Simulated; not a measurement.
# C3H6ClFO: one molecule under many settings

How do the results and run time of C3H6ClFO respond when the settings are drawn wide?

Method: the settings change from run to run; program: unnamed code, Gaussian basis.

## (1) The molecule

The geometry comes from an earlier relaxation with PBE0-D4 in a triple-zeta def2 set; it is a stationary point, not always the lowest conformer.

SMILES `COC(C)(F)Cl`, 12 atoms, charge 0, spin multiplicity 1.

Atoms are counted from 1 here; the program's logs count them from 0.

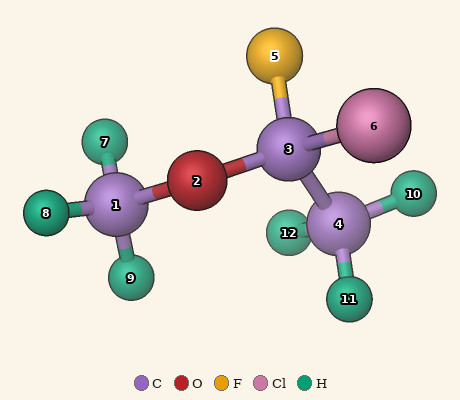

The structure; carbon purple, oxygen red, fluorine amber, chlorine pink, hydrogen teal; atoms are numbered from 1 in the order of the file.

Coordinates:

```csv
atom,x (Å),y (Å),z (Å)
C1,-0.62594,-1.50539,0.26538
O2,-0.69092,-0.24716,0.91883
C3,-0.32180,0.83053,0.17128
C4,1.07020,0.79203,-0.40738
F5,-1.21072,0.99816,-0.86006
Cl6,-0.49944,2.24190,1.24862
H7,-1.14577,-1.48188,-0.69517
H8,-1.12851,-2.20777,0.92727
H9,0.40881,-1.82956,0.12152
H10,1.27848,1.73230,-0.91419
H11,1.79652,0.64172,0.39035
H12,1.14610,-0.02008,-1.13233
```

## (2) revPBE/ANO-RCC-VTZP

Set apart from the defaults: a point charge of -1.00 e beside it.

File in.yaml:

```yaml
crystal:
  periodic: [false, false, false]
  atoms:
    - {symbol: C, position_ang: [-0.625945, -1.505389, 0.265377]}
    - {symbol: O, position_ang: [-0.690924, -0.247156, 0.918831]}
    - {symbol: C, position_ang: [-0.321803, 0.830526, 0.171280]}
    - {symbol: C, position_ang: [1.070199, 0.792029, -0.407385]}
    - {symbol: F, position_ang: [-1.210723, 0.998165, -0.860056]}
    - {symbol: Cl, position_ang: [-0.499443, 2.241896, 1.248619]}
    - {symbol: H, position_ang: [-1.145768, -1.481882, -0.695175]}
    - {symbol: H, position_ang: [-1.128505, -2.207766, 0.927266]}
    - {symbol: H, position_ang: [0.408810, -1.829561, 0.121521]}
    - {symbol: H, position_ang: [1.278484, 1.732301, -0.914190]}
    - {symbol: H, position_ang: [1.796520, 0.641717, 0.390346]}
    - {symbol: H, position_ang: [1.146097, -0.020080, -1.132331]}
basis:
  gaussian: {orbitals: ANO-RCC-VTZP, point_charges: [{charge: -1.00, position_ang: [5.721, 0.515, 0.160]}]}
hamiltonian: {xc: {name: revPBE}}
```

Launch:

```bash
$ dft run in.yaml --threads 4 --pin off --events-out ev --progress --plain --max-ram 10444MiB
```

The log of the run:

```text
Functional definition: revPBE
  name "revPBE"
  cite "Zhang & Yang, Phys. Rev. Lett. 80, 890 (1998) doi:10.1103/PhysRevLett.80.890"
  cite "Perdew, Burke & Ernzerhof, Phys. Rev. Lett. 77, 3865 (1996) doi:10.1103/PhysRevLett.77.3865"
  parameter kappa = 1.245
  parameter beta = 0.06672455060314922
  exchange = pbe_x(kappa = kappa, mu = beta*pi^2/3)
  correlation = pbe_c(beta = beta)
1745 factors; their error is unknown
mean field evaluation 1: about -20527.7461 eV, gradient 7.2e1 eV
mean field evaluation 2: about -20510.5578 eV, gradient 1.1e2 eV
mean field evaluation 4: about -20538.6543 eV, gradient 8.9e0 eV
mean field evaluation 8: about -20538.7850 eV, gradient 3.0e-1 eV
mean field evaluation 16: about -20538.7396 eV, gradient 1.7e-4 eV
mean field -20538.73957419 eV, -754.7847576939 hartree, gradient 4.7e-5 eV, S^2 0.000000; 0 other end points of the search recorded, 0 dependent functions left out
reference -20538.73966006 eV, -754.7847608496 hartree; 29, 29 occupied and 239, 239 virtual orbitals, 1745 factors
Total energy: -20538.73966006 eV, -754.7847608496 hartree
Relativity: scalar
```

Wall time 12 s (4 threads of Intel Xeon at 2.50GHz, shared host); peak memory 0.55 GiB.

## (3) LC-wPBE/def2-SVPD

Set apart from the defaults: high accuracy.

in.yaml, as its differences from that of step 2:

```diff
@@ -16,3 +16,4 @@
 basis:
-  gaussian: {orbitals: ANO-RCC-VTZP, point_charges: [{charge: -1.00, position_ang: [5.721, 0.515, 0.160]}]}
-hamiltonian: {xc: {name: revPBE}}
+  gaussian: {orbitals: def2-SVPD}
+hamiltonian: {xc: {name: LC-wPBE}}
+accuracy: high
```

The command is unchanged.

The log of the run, shortened:

```text
Functional definition: LC-wPBE
  name "LC-wPBE"
  cite "Vydrov & Scuseria, J. Chem. Phys. 125, 234109 (2006) doi:10.1063/1.2409292"
  cite "Heyd & Scuseria, J. Chem. Phys. 120, 7274 (2004) doi:10.1063/1.1668634"
  cite "Ernzerhof & Perdew, J. Chem. Phys. 109, 3313 (1998) doi:10.1063/1.476928"
  cite "Perdew, Burke & Ernzerhof, Phys. Rev. Lett. 77, 3865 (1996) doi:10.1103/PhysRevLett.77.3865"
  parent pbe
[...]
3646 factors; integrals over basis functions are off by at most 3.8e-9 eV
903 factors; integrals over basis functions are off by at most 2.4e-9 eV
[...]
mean field -20478.36236912 eV, -752.5659363326 hartree, gradient 2.8e-8 eV, S^2 0.000000; 0 other end points of the search recorded, 0 dependent functions left out
reference -20478.36236912 eV, -752.5659363326 hartree; 29, 29 occupied and 152, 152 virtual orbitals, 3646 factors
Total energy: -20478.36236912 eV, -752.5659363326 hartree
```

Run time: 20 s. Hardware: 4 threads of Intel Xeon at 2.50GHz, shared host; peak memory 1.2 GiB.

## (4) RPA/pcseg-2

This run has multiplicity 3.

in.yaml, as its differences from that of step 3:

```diff
@@ -16,4 +16,5 @@
 basis:
-  gaussian: {orbitals: def2-SVPD}
-hamiltonian: {xc: {name: LC-wPBE}}
-accuracy: high
+  gaussian: {orbitals: pcseg-2}
+magnetization: {spin_polarized: true, initial_magnetization: 2}
+hamiltonian: {xc: {name: HF}}
+correlation: {method: rpa}
```

Same command.

The log of the run, shortened:

```text
Functional definition: HF
  name "HF"
  cite "Fock, Z. Phys. 61, 126 (1930) doi:10.1007/BF01340294"
  parent pbe
[...]
1603 factors; integrals over basis functions are off by at most 9.3e-4 eV
[...]
mean field -20429.33945536 eV, -750.7643774810 hartree, gradient 2.1e-6 eV, S^2 2.018854; 8 other end points of the search recorded, 0 dependent functions left out
10 core orbitals not correlated: weight in the atoms' cores, before any rotation towards them, 1.000 or more for the frozen orbitals, at most 0.000 for the correlated occupied ones
reference -20429.33945536 eV, -750.7643774810 hartree; 20, 18 occupied and 238, 240 virtual orbitals, 1603 factors
Total energy: -20466.26950524 eV, -752.1215317818 hartree
```

It took 2.4 min on 4 threads of Intel Xeon at 2.50GHz, shared host; peak memory 0.93 GiB.

⟨S²⟩ 2.019.

## (5) rPW86-PBE/pcseg-2

Options: charge +1, multiplicity 2, coordinates scaled by 1.12, rVV10 dispersion, high accuracy.

File in.yaml:

```yaml
crystal:
  periodic: [false, false, false]
  atoms:
    - {symbol: C, position_ang: [-0.701058, -1.686036, 0.297222]}
    - {symbol: O, position_ang: [-0.773835, -0.276814, 1.029090]}
    - {symbol: C, position_ang: [-0.360419, 0.930189, 0.191833]}
    - {symbol: C, position_ang: [1.198623, 0.887073, -0.456271]}
    - {symbol: F, position_ang: [-1.356010, 1.117945, -0.963263]}
    - {symbol: Cl, position_ang: [-0.559376, 2.510924, 1.398454]}
    - {symbol: H, position_ang: [-1.283260, -1.659707, -0.778596]}
    - {symbol: H, position_ang: [-1.263925, -2.472698, 1.038538]}
    - {symbol: H, position_ang: [0.457868, -2.049108, 0.136103]}
    - {symbol: H, position_ang: [1.431902, 1.940177, -1.023893]}
    - {symbol: H, position_ang: [2.012102, 0.718723, 0.437188]}
    - {symbol: H, position_ang: [1.283629, -0.022490, -1.268211]}
basis:
  gaussian: {orbitals: pcseg-2}
total_charge: 1
magnetization: {spin_polarized: true, initial_magnetization: 1}
hamiltonian: {xc: {name: rPW86-PBE}, dispersion: rvv10}
accuracy: high
output: {forces: true}
```

Launched as before.

The log of the run, shortened:

```text
Functional definition: rPW86-PBE+rVV10
  name "rPW86-PBE+rVV10"
  cite "Murray, Lee & Langreth, J. Chem. Theory Comput. 5, 2754 (2009) doi:10.1021/ct900365q"
  cite "Perdew, Burke & Ernzerhof, Phys. Rev. Lett. 77, 3865 (1996) doi:10.1103/PhysRevLett.77.3865"
  cite "Vydrov & Van Voorhis, J. Chem. Phys. 133, 244103 (2010) doi:10.1063/1.3521275"
  cite "Sabatini, Gorni & de Gironcoli, Phys. Rev. B 87, 041108(R) (2013) doi:10.1103/PhysRevB.87.041108"
  parent "pbe"
[...]
4995 factors; integrals over basis functions are off by at most 2.7e-8 eV
[...]
mean field -20506.36938838 eV, -753.5951753067 hartree, gradient 3.2e-8 eV, S^2 0.752885; 6 other end points of the search recorded, 0 dependent functions left out
[...]
reference -20506.36940464 eV, -753.5951759040 hartree; 29, 28 occupied and 239, 240 virtual orbitals, 4995 factors
Total energy: -20506.36940464 eV, -753.5951759040 hartree
[...]
Atom 2 at    -0.360419     0.930189     0.191833 Å, force    -0.748020    -0.177088    -1.524175 eV/Å
Atom 3 at     1.198623     0.887073    -0.456271 Å, force     0.772054     0.089017    -0.033818 eV/Å
Atom 4 at    -1.356010     1.117945    -0.963263 Å, force     2.471309    -0.578569     3.205111 eV/Å
Atom 5 at    -0.559376     2.510924     1.398454 Å, force     0.235612    -2.059353    -1.463799 eV/Å
Atom 6 at    -1.283260    -1.659707    -0.778596 Å, force     1.488641     0.349271     2.490589 eV/Å
Atom 7 at    -1.263925    -2.472698     1.038538 Å, force     1.433700     2.215342    -1.481888 eV/Å
Atom 8 at     0.457868    -2.049108     0.136103 Å, force    -2.465997     1.118193     0.451219 eV/Å
Atom 9 at     1.431902     1.940177    -1.023893 Å, force    -0.817477    -2.499200     1.459332 eV/Å
Atom 10 at     2.012102     0.718723     0.437188 Å, force    -2.118964     0.420527    -2.038804 eV/Å
Atom 11 at     1.283629    -0.022490    -1.268211 Å, force    -0.534874     2.086830     1.983685 eV/Å
Dipole moment:     0.538844    -0.870291    -0.109563 e Å
```

Wall time 3.1 min (4 threads of Intel Xeon at 2.50GHz, shared host); peak memory 2.6 GiB.

Largest force 4.088 eV/Å, ⟨S²⟩ 0.753.

## (6) B2PLYP/cc-pVTZ-DK

Options: a point charge of -1.00 e beside it, high accuracy.

File in.yaml:

```yaml
crystal:
  periodic: [false, false, false]
  atoms:
    - {symbol: C, position_ang: [-0.625945, -1.505389, 0.265377]}
    - {symbol: O, position_ang: [-0.690924, -0.247156, 0.918831]}
    - {symbol: C, position_ang: [-0.321803, 0.830526, 0.171280]}
    - {symbol: C, position_ang: [1.070199, 0.792029, -0.407385]}
    - {symbol: F, position_ang: [-1.210723, 0.998165, -0.860056]}
    - {symbol: Cl, position_ang: [-0.499443, 2.241896, 1.248619]}
    - {symbol: H, position_ang: [-1.145768, -1.481882, -0.695175]}
    - {symbol: H, position_ang: [-1.128505, -2.207766, 0.927266]}
    - {symbol: H, position_ang: [0.408810, -1.829561, 0.121521]}
    - {symbol: H, position_ang: [1.278484, 1.732301, -0.914190]}
    - {symbol: H, position_ang: [1.796520, 0.641717, 0.390346]}
    - {symbol: H, position_ang: [1.146097, -0.020080, -1.132331]}
basis:
  gaussian: {orbitals: cc-pVTZ-DK, point_charges: [{charge: -1.00, position_ang: [4.420, 0.952, -0.326]}]}
hamiltonian: {xc: {name: B2PLYP}}
accuracy: high
output: {forces: true}
```

Launched as before.

The log of the run, shortened:

```text
Functional definition: B2PLYP
  name "B2PLYP"
  cite "Grimme, J. Chem. Phys. 124, 034108 (2006) doi:10.1063/1.2148954"
  cite "Becke, Phys. Rev. A 38, 3098 (1988) doi:10.1103/PhysRevA.38.3098"
  cite "Lee, Yang & Parr, Phys. Rev. B 37, 785 (1988) doi:10.1103/PhysRevB.37.785"
[...]
4887 factors; integrals over basis functions are off by at most 1.0e-8 eV
[...]
mean field -20523.10305299 eV, -754.2101261386 hartree, gradient 8.1e-8 eV, S^2 0.000000; 0 other end points of the search recorded, 0 dependent functions left out
10 core orbitals not correlated: weight in the atoms' cores, before any rotation towards them, 1.000 or more for the frozen orbitals, at most 0.000 for the correlated occupied ones
reference -20523.10308024 eV, -754.2101271399 hartree; 19, 19 occupied and 239, 239 virtual orbitals, 4887 factors
second order -38.98179408 eV of doubles, -0.00000000 eV of singles
[...]
Atom 2 at    -0.321803     0.830526     0.171280 Å, force     0.950276    -0.042439    -0.438603 eV/Å
Atom 3 at     1.070199     0.792029    -0.407385 Å, force     0.042693     0.030323     0.189673 eV/Å
Atom 4 at    -1.210723     0.998165    -0.860056 Å, force    -0.590438     0.055165    -0.315989 eV/Å
Atom 5 at    -0.499443     2.241896     1.248619 Å, force    -0.178292     0.364601     0.312861 eV/Å
Atom 6 at    -1.145768    -1.481882    -0.695175 Å, force     0.061615    -0.003880     0.083254 eV/Å
Atom 7 at    -1.128505    -2.207766     0.927266 Å, force     0.027523     0.060670    -0.047444 eV/Å
Atom 8 at     0.408810    -1.829561     0.121521 Å, force    -0.140398     0.063154    -0.007812 eV/Å
Atom 9 at     1.278484     1.732301    -0.914190 Å, force     0.117200    -0.167256     0.103537 eV/Å
Atom 10 at     1.796520     0.641717     0.390346 Å, force     0.218033     0.090930    -0.308024 eV/Å
Atom 11 at     1.146097    -0.020080    -1.132331 Å, force     0.038421     0.111016     0.100762 eV/Å
Dipole moment:     0.694739    -0.442663    -0.271557 e Å
```

It took 2.3 min on 4 threads of Intel Xeon at 2.50GHz, shared host; peak memory 2.4 GiB.

Largest force 1.047 eV/Å, dipole 4.17 D.

[end of part 1 of 2]
